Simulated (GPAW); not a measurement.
# Near-edge structure at the O K edge of BaO (P6_3/mmc)

Aim: the dependence of the O K near-edge features of BaO (P6_3/mmc) on volume.

Calculated with GPAW 26.7.0; X-ray absorption from dipole matrix elements to empty bands, plane-wave PAW LDA.

## (1) The structure

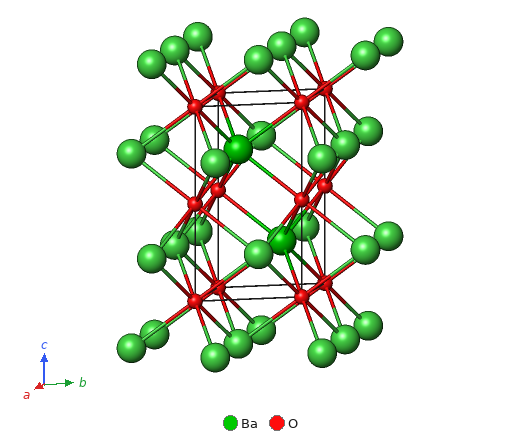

The starting structure, seen slightly off an axis (barium green, oxygen red). Some periodic images of atoms are drawn too.

Coordinates:

```cif
data_structure
_symmetry_space_group_name_H-M 'P6_3/mmc'
_symmetry_Int_Tables_number 194
_cell_length_a 3.8186
_cell_length_b 3.8186
_cell_length_c 6.6542
_cell_angle_alpha 90.000
_cell_angle_beta 90.000
_cell_angle_gamma 120.000
_cell_volume 84.03
loop_
_atom_site_label
_atom_site_type_symbol
_atom_site_symmetry_multiplicity
_atom_site_Wyckoff_symbol
_atom_site_fract_x
_atom_site_fract_y
_atom_site_fract_z
_atom_site_occupancy
Ba1 Ba 2 c 0.66667 0.33333 0.75000 1
O1 O 2 a 0.00000 0.00000 0.00000 1
```

## (2) The field without a hole

A plain self-consistent run shows whether there is a gap, which decides the set-up of the core-hole run.

The input, scf.py:

```python
import numpy as np
from ase import Atoms
from ase.parallel import parprint, paropen
from gpaw import GPAW, PW, FermiDirac, Mixer, MixerDif, setup_paths
from gpaw.test import gen
setup_paths.insert(0, '.')
gen('O', name='nch1s', xcname='LDA', corehole=(1, 0, 0), write_xml=True)
from gpaw.mpi import world
world.barrier()

atoms = Atoms('Ba2O2',
    cell=[[3.81863346, 0, 0],
     [-1.90931673, 3.30703359, 0],
     [0, 0, 6.65419919]],
    scaled_positions=[[0.66666667, 0.33333333, 0.75],
     [0.33333333, 0.66666667, 0.25],
     [0, 0, 0],
     [0, 0, 0.5]],
    pbc=True)
atoms.calc = calc = GPAW(legacy_gpaw=True, mode=PW(500), xc='LDA', setups={2: 'nch1s'},
    kpts={'size': (8, 8, 4), 'gamma': True}, occupations=FermiDirac(0.05),
    charge=0, mixer=Mixer(0.1, 5, 50), maxiter=150,
    convergence={'density': 0.0001}, txt='scf.txt')
energy = atoms.get_potential_energy() + calc.get_reference_energy()
ef = calc.get_fermi_level()
out = dict(energy=energy, fermi=ef, forces=atoms.get_forces().tolist())
parprint(f'all-electron energy {energy:.4f} eV, Fermi level {ef:.4f} eV')
ev = np.array([[calc.get_eigenvalues(k, s) for k in range(len(calc.get_ibz_k_points()))] for s in range(calc.get_number_of_spins())])
out['homo'], out['lumo'], out['counts'] = ev[ev < ef].max(), ev[ev > ef].min(), sorted(set((ev < ef).sum((0, 2)).tolist()))
out['filled'] = (ev[:, 0] < ef).sum(1).tolist()
import json
with paropen('out.json', 'w') as f:
    json.dump(out, f)
```

Command:

```bash
> OMP_NUM_THREADS=1 mpirun -n 2 gpaw python scf.py
```

Numbers of over 12 decimals in the logs are rounded to 6 here.

What it wrote:

```text
Input parameters:
  convergence: {density: 0.0001}
  kpts: {gamma: True,
         size: (8, 8, 4)}
  maxiter: 150
  mixer: {backend: pulay,
          beta: 0.1,
          method: separate,
          nmaxold: 5,
          weight: 50}
  mode: {ecut: 500.0,
         name: pw}
  occupations: {fixmagmom: False,
                name: fermi-dirac,
                width: 0.05}
  setups: {2: nch1s}

Initialize ...

[... PAW data sets ...]

Reference energy: -446271.363242  # eV

Spin-paired calculation

[... convergence settings ...]
Symmetries present (total): 4
  [... symmetry matrices ...]

256 k-points: 8 x 8 x 4 Monkhorst-Pack grid + [1/16,1/16,1/8]
78 k-points in the irreducible part of the Brillouin zone
       k-points in crystal coordinates                weights
   0:     0.00000000    0.00000000    0.00000000          1/256
   1:     0.00000000    0.00000000    0.25000000          2/256
   2:     0.00000000    0.00000000    0.50000000          1/256
   3:     0.00000000    0.12500000   -0.25000000          2/256
   4:     0.00000000    0.12500000    0.00000000          2/256
   5:     0.00000000    0.12500000    0.25000000          2/256
   6:     0.00000000    0.12500000    0.50000000          2/256
   7:     0.00000000    0.25000000   -0.25000000          2/256
   8:     0.00000000    0.25000000    0.00000000          2/256
   9:     0.00000000    0.25000000    0.25000000          2/256
          ...
  77:     0.50000000    0.50000000    0.50000000          2/256

Wave functions: Plane wave expansion
  Cutoff energy: 500.000 eV
  Number of coefficients (min, max): 2071, 2151
  Pulay-stress correction: 0.000000 eV/Ang^3 (de/decut=0.000000)
  Using FFTW library
  Wavefunction extrapolation:
    Improved wavefunction reuse through dual PAW basis

Occupation numbers: Fermi-Dirac:
  width: 0.0500  # eV

Eigensolver
   Davidson(niter=2)

Densities:
  Coarse grid: 20*20*35 grid
  Fine grid: 40*40*70 grid
  Total Charge: 0.000000

Density mixing:
  Method: separate
  Backend: pulay
  Linear mixing parameter: 0.1
  old densities: 5
  Width of damping distribution: 1.1
  Damping of long wavelength oscillations: 50

[... Hamiltonian set-up ...]
Number of atoms: 4
Number of atomic orbitals: 18
Number of bands in calculation: 18
Number of valence electrons: 32
Bands to converge: occupied

... initialized

Initializing position-dependent things.

Density initialized from atomic densities
Creating initial wave functions:
  18 bands from LCAO basis set

             Ba

       O
         Ba

       O

Atomic positions and initial magnetic moments

Positions:
   0 Ba     1.909317    1.102345    4.990649    ( 0.0000,  0.0000,  0.0000)
   1 Ba    -0.000000    2.204689    1.663550    ( 0.0000,  0.0000,  0.0000)
   2 O      0.000000    0.000000    0.000000    ( 0.0000,  0.0000,  0.0000)
   3 O      0.000000    0.000000    3.327100    ( 0.0000,  0.0000,  0.0000)

Unit cell:
           periodic     x           y           z      points  spacing
  1. axis:    yes    3.818633    0.000000    0.000000    20     0.1654
  2. axis:    yes   -1.909317    3.307034    0.000000    20     0.1654
  3. axis:    yes    0.000000    0.000000    6.654199    35     0.1901

  Lengths:   3.818633   3.818633   6.654199
  Angles:   90.000000  90.000000 120.000000

Effective grid spacing dv^(1/3) = 0.1817

iter:   1   -29.226615
iter:   2   -27.229007   -0.65  -0.88
iter:   3   -25.936320   -0.63  -1.01
iter:   4   -25.821330   -1.82  -1.27
iter:   5   -25.765298   -1.92  -1.57
iter:   6   -25.959704   -1.39  -2.05
iter:   7   -25.818054   -2.53  -1.60
iter:   8   -25.767143   -2.26  -1.82
iter:   9   -25.772266   -4.02  -2.36
iter:  10   -25.765767c  -3.00  -2.28
iter:  11   -25.765758c  -4.50  -3.12
iter:  12   -25.765700c  -5.46  -3.24
iter:  13   -25.766770c  -3.85  -3.40
iter:  14   -25.765926c  -3.76  -2.72
iter:  15   -25.765729c  -5.31  -3.09
iter:  16   -25.765700c  -5.58  -3.33
iter:  17   -25.765682c  -5.51  -3.53
iter:  18   -25.765684c  -6.57  -4.54c
iter:  19   -25.765682c  -6.76  -4.07c
iter:  20   -25.765682c  -7.33  -4.61c
iter:  21   -25.765683c  -7.21  -4.84c
iter:  22   -25.765682c  -6.92  -4.25c
iter:  23   -25.765682c  -7.35  -4.86c
iter:  24   -25.765682c  -7.48c -4.61c

Converged after 24 iterations.

Dipole moment: (-0.000000, -0.000000, 0.000000) |e|*Ang

Energy contributions relative to reference atoms: (reference = -446271.363242)

Kinetic:        +13.643767
Potential:       -9.070926
External:        +0.000000
XC:             -30.311688
Entropy (-ST):   -0.000000
Local:           -0.026835
SIC:             +0.000000
--------------------------
Free energy:    -25.765682
Extrapolated:   -25.765682

Showing only first 2 kpts
 Kpt  Band  Eigenvalues  Occupancy
  0    14      6.05695    2.00000
  0    15      6.93834    2.00000
  0    16      9.83787    0.00000
  0    17     10.72685    0.00000

  1    14      6.02152    2.00000
  1    15      6.45230    2.00000
  1    16     10.33349    0.00000
  1    17     10.79232    0.00000

Fermi level: 8.23164

Gap: 2.272 eV
Transition (v -> c):
  (s=0, k=0, n=15, [0.00, 0.00, 0.00]) -> (s=0, k=75, n=16, [0.50, 0.50, 0.00])
Direct/indirect transitions are different
Direct gap: 2.363 eV
Transition at: (s=0, k=75, n=15, [0.50, 0.50, 0.00])

Forces in eV/Ang:
  0 Ba    0.00000    0.00001    0.00003
  1 Ba    0.00000   -0.00001   -0.00003
  2 O     0.00000    0.00000    0.00000
  3 O     0.00000    0.00000    0.00000
Scalar-relativistic atomic LDA calculation for O (Oxygen, Z=8)
Core hole in 1s state (1s occupation: 2.0)
300 radial gridpoints.
|------------------------------------------------|
|------------------------------------------------|
[... the atom generator's iteration count ...]

Energy contributions:
-------------------------
Kinetic:      +74.266897
XC:            -7.772280
Potential:   -141.018865
-------------------------
Total:        -74.524248

state      eigenvalue         ekin         rmax
-----------------------------------------------
1s^2.0 :   -18.772897    28.821965        0.130
2s^2.0 :    -0.872866     3.204810        0.874
2p^4.0 :    -0.337925     2.553337        0.813
-----------------------------------------------
(units: Bohr and Hartree)

Generating PAW setup
Kinetic energy of the core from tauc = 57.689706
Cutoffs:
rc(s)=1.300
rc(p)=1.130
rc(d)=1.170
rc(vbar)=1.300
rc(comp)=1.260
rc(nct)=1.300

Kinetic energy of the core states: 57.643930
Charge: 0.0
Core electrons: 2.0
Valence electrons: 6.0
Pseudo-core charge: 0.000776
Shape function alpha=6.299
Pseudo-electron charge 5.666261
state    eigenvalue         norm
--------------------------------
2s(2) :    -0.872866     1.079797
*s    :     0.127134
2p(4) :    -0.337925     0.876472
*p    :     0.662075
*d    :     0.000000
--------------------------------

Diagonalizing with gridspacing h=0.050

state   all-electron     PAW
-------------------------------
2s:      -0.872866    -0.873954
2p:      -0.337925    -0.341740
*d:                    0.050276
*f:                    0.077289
-------------------------------
all-electron energy -446297.1289 eV, Fermi level 8.2316 eV
```

Wall time 30 s (2 MPI ranks of Arm Neoverse V2, shared host); peak memory 0.22 GiB; 60 s of CPU time.

The mesh shows a gap of 2.27 eV, so the hole is first treated in a charged cell, without the excited electron.

## (3) Supercell without a hole, the energy reference

The photon energy needs a difference of total energies, so the cell and mesh of the coming hole run are first run without a hole.

scf.py: that of step 2 with these lines changed.

```diff
@@ -10,13 +10,21 @@
 
-atoms = Atoms('Ba2O2',
-    cell=[[3.81863346, 0, 0],
-     [-1.90931673, 3.30703359, 0],
+atoms = Atoms('Ba6O6',
+    cell=[[0, 6.61406717, 0],
+     [-5.72795019, 3.30703359, 0],
      [0, 0, 6.65419919]],
-    scaled_positions=[[0.66666667, 0.33333333, 0.75],
-     [0.33333333, 0.66666667, 0.25],
+    scaled_positions=[[0.33333333, 0.66666667, 0.75],
+     [0.66666667, 0, 0.75],
+     [0, 0.33333333, 0.75],
+     [0.33333333, 0, 0.25],
+     [0.66666667, 0.33333333, 0.25],
+     [0, 0.66666667, 0.25],
      [0, 0, 0],
-     [0, 0, 0.5]],
+     [0.33333333, 0.33333333, 0],
+     [0.66666667, 0.66666667, 0],
+     [0, 0, 0.5],
+     [0.33333333, 0.33333333, 0.5],
+     [0.66666667, 0.66666667, 0.5]],
     pbc=True)
-atoms.calc = calc = GPAW(legacy_gpaw=True, mode=PW(500), xc='LDA', setups={2: 'nch1s'},
-    kpts={'size': (8, 8, 4), 'gamma': True}, occupations=FermiDirac(0.05),
+atoms.calc = calc = GPAW(legacy_gpaw=True, mode=PW(500), xc='LDA', setups={6: 'nch1s'},
+    kpts={'size': (2, 2, 2), 'gamma': True}, occupations=FermiDirac(0.02),
     charge=0, mixer=Mixer(0.1, 5, 50), maxiter=150,
```

What it wrote:

```text
Input parameters:
  convergence: {density: 0.0001}
  kpts: {gamma: True,
         size: (2, 2, 2)}
  maxiter: 150
  mixer: {backend: pulay,
          beta: 0.1,
          method: separate,
          nmaxold: 5,
          weight: 50}
  mode: {ecut: 500.0,
         name: pw}
  occupations: {fixmagmom: False,
                name: fermi-dirac,
                width: 0.02}
  setups: {6: nch1s}

Initialize ...

[...]
2s(2) :    -0.872866     1.079797
*s    :     0.127134
2p(4) :    -0.337925     0.876472
*p    :     0.662075
*d    :     0.000000
--------------------------------

Diagonalizing with gridspacing h=0.050

state   all-electron     PAW
-------------------------------
2s:      -0.872866    -0.873954
2p:      -0.337925    -0.341740
*d:                    0.050276
*f:                    0.077289
-------------------------------
all-electron energy -1338891.3558 eV, Fermi level 8.0509 eV
[key lines of the parts left out:]
Converged after 19 iterations.
Dipole moment: (0.000000, 0.000000, 0.000000) |e|*Ang
Free energy:    -77.266100
Fermi level: 8.05091
```

Run time: 40 s. Hardware: 2 MPI ranks; peak memory 0.3 GiB; 80 s of CPU time.

Reference energy: -1338891.356 eV with the cores included.

(Part 1 of 3 ends here.)

[Banner, clock and machine lines of the logs are left out without a mark of their own.]

[Logs are printed without paths, hosts, clocks, repeated set-up lines and the standing remarks that a program may print on its own settings, such as how far it seeks lower states.]

[Hosts, paths, dates, database ids (printed as entryN), source tags and the programs' standing remarks are cut or masked in the printed files.]

[Lists of maxima count a maximum above −3 eV only where it reaches 4 % of the highest in the window and stands out from its surroundings by 2 % of it (1.5 % where it reaches 55 %); shoulders and weaker maxima are passed over, and of the rest the first, up to two pre-edge ones and the few strongest are named.]
